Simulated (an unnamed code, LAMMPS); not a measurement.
# Settings and their price: liquid Zn37Hg47Te84 at 1800 K (168 atoms)

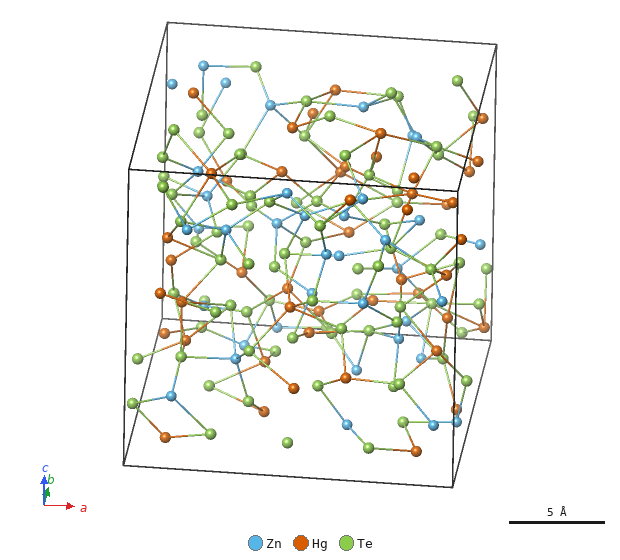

The cell (zinc blue, mercury orange, tellurium green). Bonds to atoms that aren't drawn are left out. Some periodic images of atoms are drawn too.

Density of this cell: 6.90 g/cm³. The cell holds 168 atoms: 37 Zn, 47 Hg and 84 Te. Cell: a = 17.580 Å, b = 17.580 Å, c = 17.580 Å, α = 90.0°, β = 90.0°, γ = 90.0°. 168 atoms (37 Zn, 47 Hg, 84 Te) placed at random at 6.9 g/cm³, melted at 2500 K for 10 ps at fixed volume with the Stillinger-Weber II-VI potential (Zhou et al., Phys. Rev. B 88, 085309 (2013)). Snapshot at the end of a hold of 5 ps at 1800 K and fixed volume.

Geometry: as in the input.

Reference run: Kohn-Sham DFT, PBE, PAW (set soft_2), plane waves (unnamed code), cutoff 420 eV, Γ point, fermi-dirac smearing of 0.025 eV.

* r.m.s. force component: 0.6335 eV/Å
* SCF cycles: 12
* time: 75 s on 56 threads of Arm Neoverse N1, host not shared

Variants, in no order:
A. support functions high
B. looser SCF threshold
C. exchange-correlation on the plain grid
D. support functions medium

Q: Order the variants from the smallest to the largest r.m.s. change of the forces.

C, B, A, D.

```tsv
variant	Δ force, r.m.s. (meV/Å)	share of r.m.s. force (%)	time over the reference's
C. exchange-correlation on the plain grid	0.147	0.0232	1.00
B. looser SCF threshold	0.234	0.037	0.74
A. support functions high	0.376	0.0593	8.9
D. support functions medium	0.742	0.117	3.7
```

[Logs are printed without paths, hosts, clocks, repeated set-up lines and the standing remarks that a program may print on its own settings, such as how far it seeks lower states.]

[Hosts, paths, dates, database ids (printed as entryN), source tags and the programs' standing remarks are cut or masked in the printed files.]
